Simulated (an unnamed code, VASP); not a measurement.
# TePb in two plane-wave programs

One calculation is typed for both programs; each brings its own data sets and cutoff. How far apart do they land? The cell comes out of the VASP series on this material, whose earlier steps may have relaxed, scaled or displaced it; both programs get it as it stands.

Program: the unnamed code. Level of theory: plane waves, with VASP 6.6.1 beside it; relaxation of cell and atoms at LDA. Results are calculated unless marked as measured.

## (1) Starting point

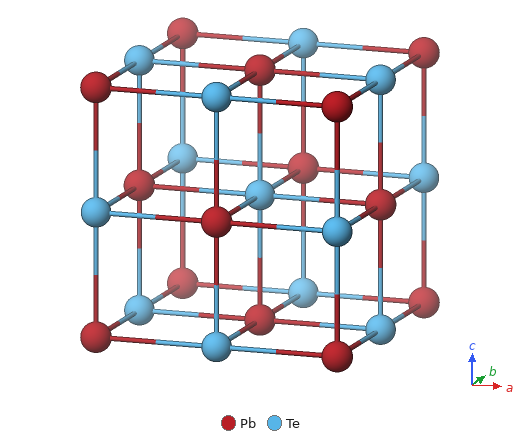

The cell as given, slightly off an axis (lead red, tellurium blue). This picture shows the conventional cell, with its axes. Some periodic images of atoms are drawn too.

Structure file:

```xyz
2
Lattice="0.0000 3.1931 3.1931 3.1931 0.0000 3.1931 3.1931 3.1931 0.0000" Properties=species:S:1:pos:R:3 pbc="T T T"
Pb    0.0000    0.0000    0.0000
Te    3.1931    3.1931    3.1931
```

## (2) VASP: relaxation of cell and atoms, LDA

The relaxed volume is the usual yardstick between codes: its relative difference is about their pressure difference at one cell divided by the bulk modulus.

Lines of VASP's logs that name or quote its potential files are left out.

INCAR

```
SYSTEM = TePb
PREC = Accurate
ENCUT = 450
EDIFF = 1E-07
NELM = 100
ISMEAR = 0
SIGMA = 0.03
LREAL = .FALSE.
ALGO = Normal
GGA = CA
NBANDS = 16
LORBIT = 11
LWAVE = .FALSE.
LCHARG = .FALSE.
KPAR = 2
IBRION = 2
NSW = 50
ISIF = 3
EDIFFG = -0.002
```

POSCAR

```
TePb
1.0
    0.0000000000      3.1930516729      3.1930516729
    3.1930516729      0.0000000000      3.1930516729
    3.1930516729      3.1930516729      0.0000000000
Pb Te
1 1
Direct
    0.0000000000      0.0000000000      0.0000000000
    0.5000000000      0.5000000000      0.5000000000
```

KPOINTS

```
Automatic mesh
0
Gamma
6 6 6
0 0 0
```

Potentials, in the order of the species: Pb_d and Te (LDA family, release 64).

The run is started by

```
> mpirun -np 2 vasp_std
```

Numbers of over 12 decimals in the logs are rounded to 6 here.

The program printed:

```text
[banner, memory and clock lines left out]
running    2 mpi-ranks, on    1 nodes
 distrk:  each k-point on    1 cores,    2 groups
 distr:  one band on    1 cores,    1 groups

 POSCAR found type information on POSCAR PbTe
 POSCAR found :  2 types and       2 ions
 LDA part: xc-table for (Slater(with rela. corr.)+CA(PZ))
 , standard interpolation
 POSCAR, INCAR and KPOINTS ok, starting setup
 FFT: planning ... GRIDC
 FFT: planning ... GRID_SOFT
 FFT: planning ... GRID
 WAVECAR not read
 entering main loop
       N       E                     dE             d eps       ncg     rms          rms(c)
DAV:   1     0.143128214958E+03    0.14313E+03   -0.84555E+03   512   0.108E+03
DAV:   2     0.462495796448E+00   -0.14267E+03   -0.13942E+03   552   0.293E+02
DAV:   3    -0.866652846506E+01   -0.91290E+01   -0.91064E+01   680   0.795E+01
DAV:   4    -0.888885390772E+01   -0.22233E+00   -0.22229E+00   664   0.149E+01
DAV:   5    -0.889277078781E+01   -0.39169E-02   -0.39169E-02   752   0.155E+00    0.369E+00
DAV:   6    -0.878445106998E+01    0.10832E+00   -0.23750E-01   736   0.379E+00    0.233E+00
DAV:   7    -0.877673919042E+01    0.77119E-02   -0.65622E-02   664   0.136E+00    0.907E-01
DAV:   8    -0.877607547660E+01    0.66371E-03   -0.72041E-03   656   0.851E-01    0.123E-01
DAV:   9    -0.877603336476E+01    0.42112E-04   -0.78875E-04   800   0.270E-01    0.321E-02
DAV:  10    -0.877602822583E+01    0.51389E-05   -0.50593E-05   672   0.568E-02    0.236E-02
DAV:  11    -0.877602878952E+01   -0.56369E-06   -0.15491E-05   688   0.259E-02    0.102E-02
DAV:  12    -0.877602883534E+01   -0.45825E-07   -0.10818E-06   616   0.836E-03    0.758E-03
DAV:  13    -0.877602880936E+01    0.25983E-07   -0.42350E-08   464   0.154E-03
   1 F= -.87760288E+01 E0= -.87760288E+01  d E =-.877603E+01
 curvature:   0.00 expect dE= 0.000E+00 dE for cont linesearch  0.000E+00
 trial: gam= 0.00000 g(F)=  0.261E-59 g(S)=  0.171E-06 ort = 0.000E+00 (trialstep = 0.100E+01)
 search vector abs. value=  0.171E-06
 reached required accuracy - stopping structural energy minimisation
```

OUTCAR, selected parts (step 2):

```text
ion  position               nearest neighbor table
   1  0.000  0.000  0.000-   2 3.19   2 3.19   2 3.19   2 3.19   2 3.19   2 3.19
   2  0.500  0.500  0.500-   1 3.19   1 3.19   1 3.19   1 3.19   1 3.19   1 3.19

  LATTYP: Found a face centered cubic cell.
 ALAT       =     6.3861033458

 Subroutine GETGRP returns: Found 48 space group operations
 (whereof 48 operations were pure point group operations)

The static configuration has the point symmetry O_h .

 Found     16 irreducible k-points:

   k-points           NKPTS =     16   k-points in BZ     NKDIM =     16   number of bands    NBANDS=     16

   dimension x,y,z NGX =    32 NGY =   32 NGZ =   32
   dimension x,y,z NGXF=    64 NGYF=   64 NGZF=   64

   ENCUT  =  450.0 eV  33.07 Ry    5.75 a.u.   7.81  7.81  7.81*2*pi/ulx,y,z

   NELECT =      20.0000    total number of electrons

 k-points in reciprocal lattice and weights: Automatic mesh
   0.00000000  0.00000000  0.00000000       0.005
   0.16666667  0.00000000  0.00000000       0.037
   0.33333333  0.00000000  0.00000000       0.037
   0.50000000  0.00000000  0.00000000       0.019
   0.16666667  0.16666667  0.00000000       0.028
   0.33333333  0.16666667  0.00000000       0.111
   0.50000000  0.16666667  0.00000000       0.111
  -0.33333333  0.16666667  0.00000000       0.111
  -0.16666667  0.16666667  0.00000000       0.056
[...]
-0.33333333  0.33333333  0.16666667       0.111
  -0.33333333  0.50000000  0.16666667       0.056

 average (electrostatic) potential at core
       1 -91.3322       2 -88.8142

 E-fermi :   6.0913

 k-point     1 :       0.0000    0.0000    0.0000
  band No.  band energies     occupation
    ...
      6      -6.4703      2.00000
      7       0.3018      2.00000
      8       4.4032      2.00000
      9       4.4032      2.00000
     10       4.4032      2.00000
     11       9.9117      0.00000
     12       9.9117      0.00000
     13       9.9117      0.00000
     14      11.5848      0.00000
     15      11.5848      0.00000
    ...

 k-point     2 :       0.1667    0.0000    0.0000
  band No.  band energies     occupation
    ...
      6      -6.2217      2.00000
      7      -0.5033      2.00000
      8       4.4803      2.00000
      9       4.4803      2.00000
     10       4.8464      2.00000
     11       8.7009      0.00000
     12       8.9446      0.00000
     13       8.9446      0.00000
     14      11.4043      0.00000
     15      12.1033      0.00000
    ...

 k-point     3 :       0.3333    0.0000    0.0000
  band No.  band energies     occupation
    ...
      6      -5.5382      2.00000
      7      -2.0113      2.00000
      8       4.7126      2.00000
      9       4.7126      2.00000
     10       5.4663      2.00000
     11       7.2306      0.00000
     12       7.6094      0.00000
     13       7.6094      0.00000
     14      12.3864      0.00000
     15      13.4862      0.00000
    ...

  Total       -0.0015370     -0.0015370     -0.0015370      0.0000000      0.0000000      0.0000000
  in kB       -0.0378209     -0.0378209     -0.0378209      0.0000000      0.0000000      0.0000000
  external PRESSURE =      -0.0378209 kB  Pullay stress =       0.0000000 kB

  energy-cutoff  :      450.00
  volume of cell :       65.11
      direct lattice vectors                 reciprocal lattice vectors
     0.000000000  3.193051673  3.193051673    -0.156590012  0.156590012  0.156590012
     3.193051673  0.000000000  3.193051673     0.156590012 -0.156590012  0.156590012
     3.193051673  3.193051673  0.000000000     0.156590012  0.156590012 -0.156590012

 POSITION                                       TOTAL-FORCE (eV/Angst)
 -----------------------------------------------------------------------------------
      0.00000      0.00000      0.00000        -0.000000     -0.000000     -0.000000
      3.19305      3.19305      3.19305         0.000000      0.000000      0.000000
 -----------------------------------------------------------------------------------
    total drift:                                0.000000     -0.000000     -0.000000

  FREE ENERGIE OF THE ION-ELECTRON SYSTEM (eV)
  ---------------------------------------------------
  free  energy   TOTEN  =        -8.7760288094 eV

  energy  without entropy=       -8.7760288094  energy(sigma->0) =       -8.77602881

 reached required accuracy - stopping structural energy minimisation

 total charge
# of ion       s       p       d       tot
------------------------------------------
    1        1.455   0.618   9.830  11.903
    2        1.384   2.003   0.022   3.410
--------------------------------------------------
tot          2.839   2.621   9.853  15.313

[... 3 further parts left out ...]
```

CONTCAR:

```
TePb
   1.00000000000000
     0.0000000000000000    3.1930516728999998    3.1930516728999998
     3.1930516728999998    0.0000000000000000    3.1930516728999998
     3.1930516728999998    3.1930516728999998    0.0000000000000000
  Pb              Te
     1     1
Direct
     0.0000000000000000    0.0000000000000000    0.0000000000000000
     0.5000000000000000    0.5000000000000000    0.5000000000000000
```

## (3) the unnamed code: relaxation of cell and atoms, LDA

The unnamed code runs on its default PAW (the set named soft_2) files.

The same cell, functional (in two slightly different forms), mesh and smearing now go to the unnamed code, which takes its cutoff from its data sets.

input.yaml

```yaml
crystal:
  lattice:
    - [0.0, 3.1930516729, 3.1930516729]
    - [3.1930516729, 0.0, 3.1930516729]
    - [3.1930516729, 3.1930516729, 0.0]
  atoms:
    - { symbol: Pb, position: [0.0, 0.0, 0.0] }
    - { symbol: Te, position: [0.5, 0.5, 0.5] }
hamiltonian:
  xc: lda
  pseudopotentials: { kind: paw }
kpoints:
  mp_grid: { grid: [6, 6, 6] }
scf:
  occupations: { method: gaussian, width: 0.03 }
relax:
  f_tol: 0.01
  max_steps: 60
  cell: { stress_tol: 0.05 }
output:
  forces: true
  stress: true
```

The run is started by

```
> dft run input.yaml --threads 4 --pin off --max-ram 9216MiB --backend cpu --events-out ev --progress --plain --runs-dir out
```

The program printed:

```text
Engine: dft, aarch64-unknown-linux-gnu
Pseudopotentials: kind: paw
Pseudopotential: Pb, paw, valence charge 14, recommended cutoff 420 eV (normal), Pb.paw
Pseudopotential: Te, paw, valence charge 16, recommended cutoff 420 eV (normal), Te.paw
Functional definition: SPW92
  exchange = slater_x
  correlation = pw_c
Crystal: 2 atoms, lattice volume = 65.110 Å³
Basis set: ecut = 420 eV, 1243 PW (Γ)
Bands: 19, of which v1, the nominal top of the filled ones, is band 15 counted from 1 (14 counted from 0)
Symmetry: 48 space group operations
Space group: Fm-3m (ITA 225), of the structure as read, at distance tolerance 4.0e-5 Å
k-points: 16 of 216
Non-local potential: Pb, projectors of the file, l = 0: 2, l = 1: 2, l = 2: 2, l = 3: 2
Non-local potential: Te, projectors of the file, l = 0: 2, l = 1: 2, l = 2: 2, l = 3: 2
PAW form: soft (Blöchl's): semilocal exchange-correlation on the pseudo side does not see the compensation charge
PAW frozen core: Pb, regenerated for the run's functional, and the local potential with it (the file was generated under x = pbe(κ = 0.804, μ = 0.219515), c = pbe(β = 0.066725))
PAW frozen core: Te, regenerated for the run's functional, and the local potential with it (the file was generated under x = pbe(κ = 0.804, μ = 0.219515), c = pbe(β = 0.066725))
PAW one-centre angular grid: Pb, 590 points (default); XC on 64 Gauss nodes
PAW one-centre angular grid: Te, 590 points (default); XC on 64 Gauss nodes
Initial density: superposition of atomic densities (neutral atoms: chi_scale 0, normalization atom), corrected by the library's trained network
Initial wavefunctions: pseudopotential atomic-orbital guess
Functional: x = slater, c = lda
SCF iter   1: F=—  HF=-18430.274326 eV  |F-HF|=—  |Δ(HF+E_count)|=         —  Δρ=4.41e-3  dr2=6.65e-3  ethr=1.77e-3  ⟨swp⟩=6.8  Hψ=1616  notcnv=0
preconditioner: auto → none  [insulator: Δε(μ)=0.566 eV  Ē_g=14.735 eV  σ=0.030 eV  W_gap=1.00  n_scr=14 (ndim 8)  ℏωp=20.6 eV  f_vac=0.011  D(μ)=0.00/eV (n_scr^D=0)  ε∞_Penn≈3.0]
SCF iter   2: F=—  HF=-18430.270156 eV  |F-HF|=—  |Δ(HF+E_count)|=   4.17e-3  Δρ=1.81e-3  dr2=9.69e-4  ethr=2.22e-5  ⟨swp⟩=2.3  Hψ=685  notcnv=0
SCF iter   3: F=—  HF=-18430.270020 eV  |F-HF|=—  |Δ(HF+E_count)|=   1.36e-4  Δρ=3.98e-4  dr2=2.09e-4  ethr=3.23e-6  ⟨swp⟩=2.1  Hψ=485  notcnv=0
SCF iter   4: F=—  HF=-18430.269955 eV  |F-HF|=—  |Δ(HF+E_count)|=   6.46e-5  Δρ=1.40e-4  dr2=8.37e-6  ethr=6.97e-7  ⟨swp⟩=3.0  Hψ=468  notcnv=0
SCF iter   5: F=—  HF=-18430.269952 eV  |F-HF|=—  |Δ(HF+E_count)|=   3.23e-6  Δρ=2.61e-5  dr2=4.08e-7  ethr=2.79e-8  ⟨swp⟩=2.0  Hψ=544  notcnv=0
SCF iter   6: F=-18430.269952 eV  HF=-18430.269952 eV  |F-HF|=1.10e-9  |Δ(HF+E_count)|=   1.91e-7  Δρ=5.26e-6  dr2=1.24e-8  ethr=3.33e-10  ⟨swp⟩=5.0  Hψ=1156  notcnv=0
SCF 1 converged in 6 iterations: F = -18430.269952 eV  dr2 = 1.24e-8
  greatest PAW one-centre occupation: 0.999 electrons in one spin orbital (limit 2), on the Te atom at site 1 (counted from 0), in its partial waves of l = 2
relax step   1: F+E_penalty+E_count = -18430.26995196 eV  Δ(F+E_penalty+E_count) = +0.000e0 eV  max|allowed force component| = 1.801e-29 eV/Å  Δτ_max = 0.0000 Å  P = -0.118 GPa  Ω = 65.110 Å³  (6 SCF iters, dr2 threshold 1.00e-7 eV, accepted)
[...]
relax step   2: F+E_penalty+E_count = -18430.27003697 eV  Δ(F+E_penalty+E_count) = -8.500e-5 eV  max|allowed force component| = 3.484e-29 eV/Å  Δτ_max = 0.0000 Å  P = +0.053 GPa  Ω = 64.883 Å³  energy of the carried Pulay correction = +3.845e-5 eV  (6 SCF iters, dr2 threshold 3.49e-8 eV, accepted)
[...]
relax step   3: F+E_penalty+E_count = -18430.27003658 eV  Δ(F+E_penalty+E_count) = +3.893e-7 eV  max|allowed force component| = 1.381e-29 eV/Å  Δτ_max = 0.0000 Å  P = -0.000 GPa  Ω = 64.953 Å³  energy of the carried Pulay correction = +2.656e-5 eV  (6 SCF iters, dr2 threshold 7.00e-9 eV, accepted)
[...]
relax step   4: F+E_penalty+E_count = -18430.27002179 eV  Δ(F+E_penalty+E_count) = +1.478e-5 eV  max|allowed force component| = 1.269e-29 eV/Å  Δτ_max = 0.0000 Å  P = -0.000 GPa  Ω = 64.953 Å³  stress off target by 2.12e-4 GPa  SCF on the basis re-selected at this cell (its energy is not comparable with the rows above)  (8 SCF iters)
basis re-selected at this cell: Δ(F+E_penalty+E_count) = +1.478e-5 eV, ΔP = +0.000 GPa vs the last step (what re-selecting the basis moved, of the pressure what is left beyond the Pulay correction that the steps carried, after the strain that the cell walked since its last selection, with what the two solves' SCF thresholds leave and, on support functions, any second-order correction that the steps lacked; it is no m [...]
SCF converged after 8 iterations
Free energy (F): -18430.270022 eV
Harris-Foulkes:  -18430.270022 eV  (|F-HF|=3.64e-12)
Internal energy: -18430.270022 eV  (E = F + TS)
E sigma→0 (E₀):  -18430.270022 eV
Fermi energy:    9.250935 eV
--- Per-component energies (eV) ---
  E_band       = -310.399069
  E_kinetic    = 471.032210
  E_local      = -2339.497666  (includes V_loc(G=0)·N_el)
  E_nonlocal   = 49.437102
  E_hartree    = 1232.571280
  E_xc         = -343.914397
  E_vxc        = -239.479235  (∫ρ·V_xc dr)
  E_paw        = -14611.352261  (= ΣΔE_a)
  E_vpaw       = -717.033869  (= ΣTr[D̂ρ^β])
  E_aug_tail   = -0.000170  (compensation charges beyond the density's cutoff)
  E_ewald      = -2889.147067
  E_core_change = 0.600948  (= ΣΔE_core)
  E_smearing   = -0.000000  (= −TS)
  E_closure    = 0.000000  (closes the sum)
  Σ components = -18430.270022   (vs F -18430.270022, Δ=0.00e0)
--- Forces (eV/Å), atoms counted from 1 ---
  atom   1  Pb    -0.00000000     0.00000000    -0.00000000
  atom   2  Te     0.00000000     0.00000000    -0.00000000
  max |Σ_I F_I| component: 2.62e-29 eV/Å
--- Stress (GPa, compression-positive) ---
       -0.000212      -0.000000      -0.000000
       -0.000000      -0.000212       0.000000
       -0.000000       0.000000      -0.000212
  P = ⅓ Tr σ = -0.0002 GPa (-0.002 kbar)
--- Relaxed structure (3 steps of the walk, 3 accepted, 1 SCFs on fresh bases) ---
  F+E_penalty+E_count = -18430.27002179 eV   max|allowed force component| = 1.269e-29 eV/Å   (the final SCF, on the basis selected at the relaxed cell)
  cell:  # Å, volume = 64.9532 Å³
    - [0, 3.190485, 3.190485]
    - [3.190485, 0, 3.190485]
    - [3.190485, 3.190485, 0]
  atoms:
    - { symbol: Pb, position: [0, 0, 0] }
    - { symbol: Te, position: [0.5, 0.5, 0.5] }
```

It took 1.5 s on 4 threads of Arm Neoverse V2, shared host; peak memory 0.33 GiB.

## (4) Comparison

Known differences besides the PAW data sets themselves: the two LDA forms differ slightly; both relaxations stop at a tolerance, which leaves soft axes loose, and VASP keeps its plane-wave basis; the data sets hold 30 valence electrons in the unnamed code (default PAW (the set named soft_2) files) and 20 in VASP; the cutoff is 420 eV in the unnamed code and 450 eV in VASP; the unnamed code makes its cores anew for this functional, VASP keeps those of its LDA data sets; the unnamed code adds a Pulay correction to the stress that steers its cell, VASP none. Total energies have different zeros and are not compared.

Compared:

```tsv
quantity	unnamed code	VASP	difference
volume (Å³)	64.95	65.11	-0.24 %
edge a after relaxation, in the typed setting (Å)	4.512	4.516	-0.08 %
```

The walks stopped with 0.00 GPa left in the unnamed code and 0.00 GPa in VASP; each walk ends within a tolerance, so the volume difference is uncertain by about these residues over the bulk modulus, most in soft cells.

## (5) What came out

```yaml
difference_in_volume_relaxation_of_cell_and_atoms_lda: -0.24 %
```

What this shows: The difference in volume is -0.24 % (relaxation of cell and atoms, LDA), within the 1.2 % picked in this series as the mark of a large difference, as far as the stopping tolerances let one tell. Differences of this kind measure data sets and numerical settings, not the functional's error against experiment.

[Lines on the potential files, build, host, timing and source positions are cut from VASP's logs without a mark.]

[Logs are printed without paths, hosts, clocks, repeated set-up lines and the standing remarks that a program may print on its own settings, such as how far it seeks lower states.]

[Hosts, paths, dates, database ids (printed as entryN), source tags and the programs' standing remarks are cut or masked in the printed files.]
